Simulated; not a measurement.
**Single-point calculation, with input and output: GaP**

GaP (P2₁, 4 atoms in the cell), computed with DFT LDA, scalar-relativistic, plane waves, PAW, no spin polarisation.

The structure derives from an entry of the Crystallography Open Database. Figures and captions count atoms from 1; the log counts them from 0 in places.

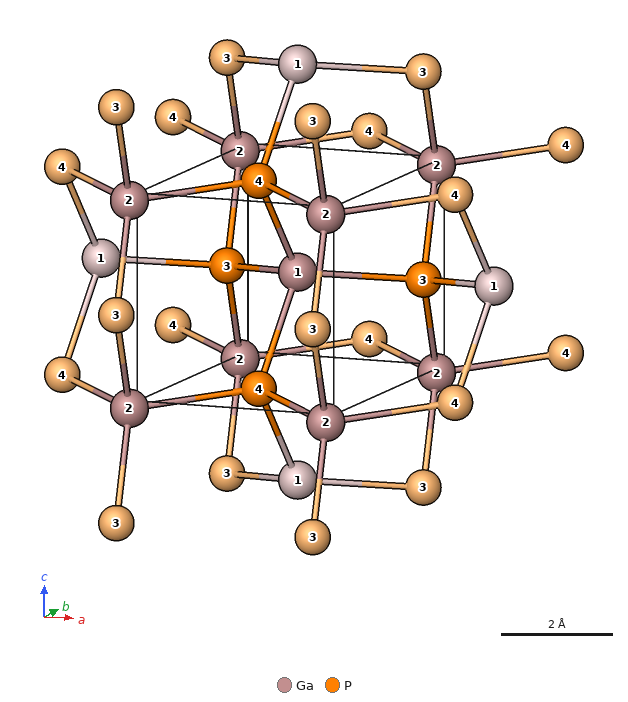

The structure (ball-and-stick view of the cell of the calculation, set on other vectors, seen slightly off an axis; neighbours outside the cell are drawn fainter; atoms are numbered from 1 in the order of the input).

### Input file
```yaml
crystal:
  lattice:
    - [0.0, -2.6956501101, -2.6956501101]
    - [0.0, 2.6956501101, -2.6956501101]
    - [5.3913002201, 0.0, 0.0]
  atoms:
    - { symbol: Ga, position: [0.5372266414, 0.5372266414, 0.5045566902] }
    - { symbol: Ga, position: [-0.0372266414, -0.0372266414, 0.0045566902] }
    - { symbol: P, position: [1.0286028542, 0.4713971458, 0.2397427341] }
    - { symbol: P, position: [0.4713971458, 0.0286028542, 0.7397427341] }
basis:
  ecutwfc: 420
kpoints:
  mp_grid: { grid: [8, 8, 6] }
hamiltonian:
  xc: lda
scf:
  occupations: { method: gaussian, width: 0.05 }
output:
  forces: true
  stress: true
  eigenvalues: true
  write_density: true
  write_potential: true
  elf: true
  volumetric_format: npy
```

Run on 1 thread of Intel Xeon @ 2.90GHz (Ice Lake), 32 GiB of memory available, shared host.

Command:
```bash
dft run input.yaml --threads 1 --pin off --max-ram 2048MiB --backend cpu --events-out ev --progress --plain --runs-dir out
```

### The program's output
```
Engine: dft, x86_64-unknown-linux-gnu
Pseudopotentials: kind: paw
Pseudopotential: Ga, paw, valence charge 13, recommended cutoff 420 eV (normal), Ga.paw
Pseudopotential: P, paw, valence charge 5, recommended cutoff 420 eV (normal), P.paw
Functional definition: SPW92
  exchange = slater_x
  correlation = pw_c
Crystal: 4 atoms, lattice volume = 78.352 Å³
Basis set: ecut = 420 eV, 1523 PW (Γ)
Bands: 22, of which v1, the nominal top of the filled ones, is band 18 counted from 1 (17 counted from 0)
Symmetry: 2 space group operations
Space group: P21 (ITA 4), of the structure as read, at distance tolerance 4.3e-5 Å
k-points: 136 of 384 (time reversal used)
Non-local potential: Ga, projectors of the file, l = 0: 2, l = 1: 2, l = 2: 3, l = 3: 1
Non-local potential: P, projectors of the file, l = 0: 2, l = 1: 2, l = 2: 2
PAW form: soft (Blöchl's): semilocal exchange-correlation on the pseudo side does not see the compensation charge
PAW frozen core: Ga, regenerated for the run's functional, and the local potential with it (the file was generated under x = pbe(κ = 0.804, μ = 0.2195149727645171), c = pbe(β = 0.06672455060314922))
PAW frozen core: P, regenerated for the run's functional, and the local potential with it (the file was generated under x = pbe(κ = 0.804, μ = 0.2195149727645171), c = pbe(β = 0.06672455060314922))
PAW one-centre angular grid: Ga, 590 points (default); XC on 64 Gauss nodes
PAW one-centre angular grid: P, 110 points (default); XC on 64 Gauss nodes
Initial density: superposition of atomic densities (neutral atoms: chi_scale 0, normalization atom), corrected by the library's trained network
Initial wavefunctions: pseudopotential atomic-orbital guess
Functional: x = slater, c = lda
SCF iter   1: F=—  HF=-8867.351102 eV  |F-HF|=—  |Δ(HF+E_count)|=         —  Δρ=6.70e-3  dr2=3.13e-2  ethr=1.77e-3  ⟨swp⟩=6.3  Hψ=15336  notcnv=0
preconditioner: auto → Resta (q_TF=auto, 2.397 Å⁻¹)  ε∞=4.3  [insulator: Δε(μ)=1.094 eV  Ē_g=13.938 eV  σ=0.050 eV  W_gap=1.00  n_scr=20 (ndim 8)  ℏωp=25.2 eV  f_vac=0.004  D(μ)=0.00/eV (n_scr^D=0)  ε∞_Penn≈4.3]
SCF iter   2: F=—  HF=-8867.340495 eV  |F-HF|=—  |Δ(HF+E_count)|=   1.06e-2  Δρ=3.37e-3  dr2=6.55e-3  ethr=8.69e-5  ⟨swp⟩=2.0  Hψ=4939  notcnv=0
SCF iter   3: F=—  HF=-8867.338777 eV  |F-HF|=—  |Δ(HF+E_count)|=   1.72e-3  Δρ=5.30e-4  dr2=2.11e-4  ethr=1.82e-5  ⟨swp⟩=2.7  Hψ=5017  notcnv=0
SCF iter   4: F=—  HF=-8867.338792 eV  |F-HF|=—  |Δ(HF+E_count)|=   1.47e-5  Δρ=3.12e-4  dr2=5.63e-5  ethr=5.87e-7  ⟨swp⟩=2.0  Hψ=5461  notcnv=0
SCF iter   5: F=—  HF=-8867.338726 eV  |F-HF|=—  |Δ(HF+E_count)|=   6.54e-5  Δρ=8.21e-5  dr2=5.90e-6  ethr=1.56e-7  ⟨swp⟩=2.0  Hψ=5476  notcnv=0
SCF iter   6: F=—  HF=-8867.338728 eV  |F-HF|=—  |Δ(HF+E_count)|=   1.11e-6  Δρ=1.82e-5  dr2=2.08e-7  ethr=1.64e-8  ⟨swp⟩=2.1  Hψ=3643  notcnv=0
SCF iter   7: F=-8867.338728 eV  HF=-8867.338728 eV  |F-HF|=3.13e-9  |Δ(HF+E_count)|=   4.40e-8  Δρ=2.98e-6  dr2=5.24e-9  ethr=2.78e-10  ⟨swp⟩=10.7  Hψ=22463  notcnv=0
SCF 1 converged in 7 iterations: F = -8867.338728 eV  dr2 = 5.24e-9
  greatest PAW one-centre occupation: 0.994 electrons in one spin orbital (limit 2), on the Ga atom at site 1 (counted from 0), in its partial waves of l = 2
```

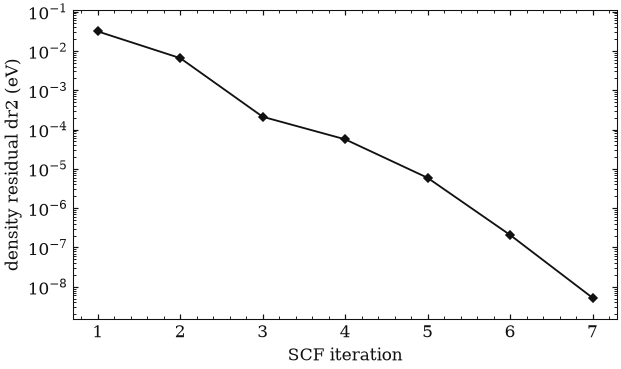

Convergence of the self-consistent field: density residual dr2 against the SCF iteration. The residual falls at every step.

```
SCF converged after 7 iterations
Free energy (F): -8867.338728 eV
Harris-Foulkes:  -8867.338728 eV  (|F-HF|=3.13e-9)
Internal energy: -8867.338728 eV  (E = F + TS)
E sigma→0 (E₀):  -8867.338728 eV
Fermi energy:    7.954867 eV
--- Per-component energies (eV) ---
  E_band       = -116.343945
  E_kinetic    = 374.716675
  E_local      = -4361.130505  (includes V_loc(G=0)·N_el)
  E_nonlocal   = 923.946995
  E_hartree    = 2015.038370
  E_xc         = -261.012790
  E_vxc        = -240.287473  (∫ρ·V_xc dr)
  E_paw        = -4905.421100  (= ΣΔE_a)
  E_vpaw       = -843.668300  (= ΣTr[D̂ρ^β])
  E_aug_tail   = -0.000252  (compensation charges beyond the density's cutoff)
  E_ewald      = -2657.167782
  E_core_change = 3.691663  (= ΣΔE_core)
  E_smearing   = -0.000000  (= −TS)
  E_closure    = -0.000000  (closes the sum)
  Σ components = -8867.338728   (vs F -8867.338728, Δ=0.00e0)
--- Forces (eV/Å), atoms counted from 1 ---
  atom   1  Ga    -0.77573303    -0.19524394     0.49971878
  atom   2  Ga    -0.77573303     0.19524394    -0.49971878
  atom   3  P      0.77573378     0.19136909    -0.00898616
  atom   4  P      0.77573378    -0.19136909     0.00898616
  max |Σ_I F_I| component: 1.51e-6 eV/Å
--- Stress (GPa, compression-positive) ---
       -0.621932       0.000000       0.000000
        0.000000      -0.442120      -2.321147
        0.000000      -2.321147      -0.542676
  P = ⅓ Tr σ = -0.5356 GPa (-5.356 kbar)
--- Band table (eV; the first three rows and the last of 136) ---
  k-point 0: bands = ["-7.6043", "-7.5028", "-7.4957", "-7.4761", "-7.4417", "-7.4250", "-7.4050", "-7.3875", "-7.3841", "-7.3640", "-5.4602", "-2.3544", "0.3361", "4.3657", "4.6180", "6.9097", "7.3218", "7.3774", "8.5583", "9.0350", "9.1710", "10.9835"]
  k-point 1: bands = ["-7.5999", "-7.5087", "-7.4981", "-7.4717", "-7.4427", "-7.4215", "-7.4121", "-7.3879", "-7.3818", "-7.3652", "-5.3368", "-2.8134", "0.9302", "4.4831", "4.7353", "6.4194", "6.6382", "7.0422", "8.6697", "9.2526", "9.8586", "10.7744"]
  k-point 2: bands = ["-7.5864", "-7.5362", "-7.4851", "-7.4597", "-7.4513", "-7.4267", "-7.4124", "-7.3923", "-7.3773", "-7.3683", "-4.9741", "-3.6344", "2.1475", "4.8037", "4.9574", "5.1559", "6.0281", "6.3449", "8.8708", "9.8433", "9.9213", "10.9549"]
  k-point 135: bands = ["-7.5960", "-7.5960", "-7.4521", "-7.4521", "-7.4209", "-7.4209", "-7.4022", "-7.4022", "-7.3737", "-7.3737", "-2.2228", "-2.2228", "0.5240", "0.5240", "3.5009", "3.5009", "3.6694", "3.6694", "11.3482", "11.3482", "12.4386", "12.4386"]
```

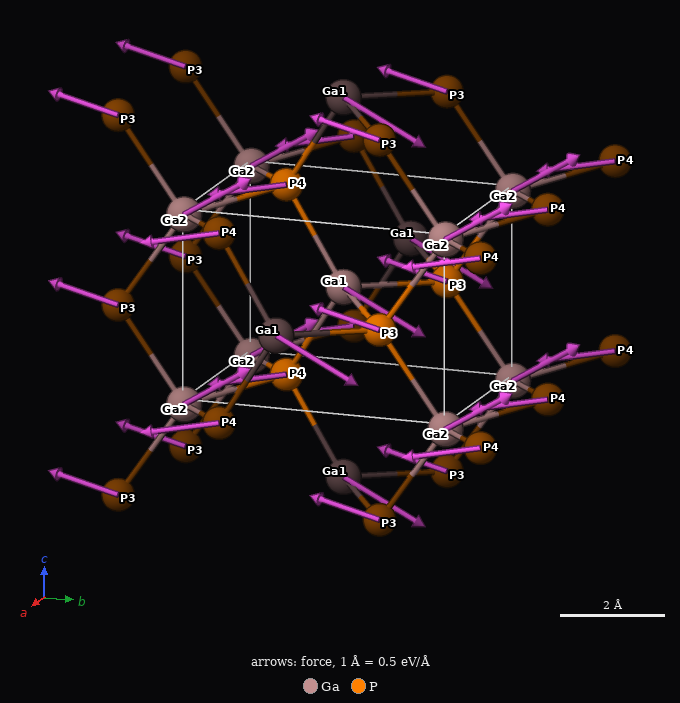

Forces on the atoms as pink arrows (ball-and-stick view of the cell of the calculation, set on other vectors, seen slightly off an axis; neighbours outside the cell are drawn fainter; atoms are numbered from 1 in the order of the input). The largest act on Ga1, Ga2 (0.94 eV/Å); P3, P4 (0.80 eV/Å). The geometry is not a stationary point of this energy.

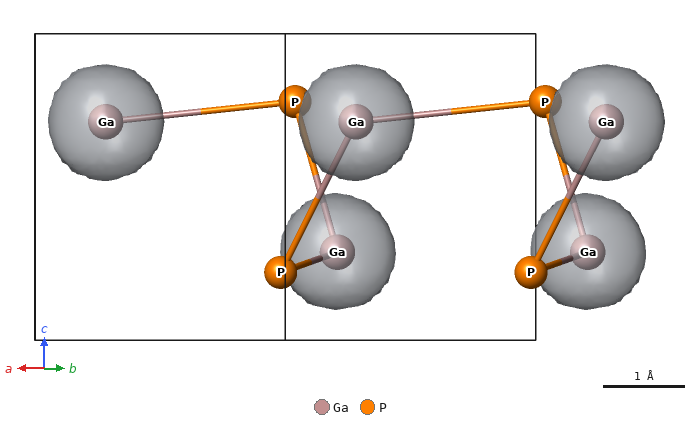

Isosurface of the valence charge density (pseudo) at 1 e/Å³ (grey), seen along [110]. Sticks mark near contacts. The outline is the cell set on symmetry axes. At this value the density breaks into separate islands; it holds about 50 % of the electrons treated as valence (semicore included). It is pinched off along the Ga–P (2.28 Å), Ga–P (2.33 Å) and Ga–P (2.42 Å) contacts. On the grid the lowest density along these lines, outside the cores, is 0.61 e/Å³ (Ga–P, 2.28 Å), 0.55 e/Å³ (Ga–P, 2.33 Å) and 0.47 e/Å³ (Ga–P, 2.42 Å). The fields are those of the smooth PAW valence density.

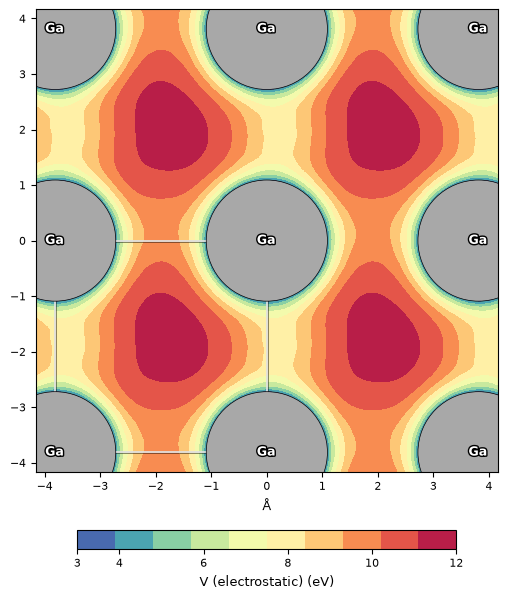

Electrostatic potential (local pseudopotential plus Hartree) felt by an electron on the (010) plane of the conventional cell. Grey discs, where drawn, cover atomic cores. The section cuts through Ga sites. Outside the cores the potential energy rises away from the atoms and is highest about 2.2 Å from the nearest atoms; outside the discs it spans about 8 eV, and its zero is arbitrary.

### Results in brief

| quantity | value |
| --- | --- |
| outcome | converged |
| space group (tolerance 0.01 Å) | P2₁ (4) |
| electrons treated | 36 |
| free energy | −8867.3387 eV |
| Fermi energy | 7.955 eV |
| gap on the k-point mesh | 1.15 eV |
| pressure | −0.54 GPa |
| largest force (length of the vector) | 0.943 eV/Å |
| wall time | 24 s |
| peak memory | 0.49 GiB |
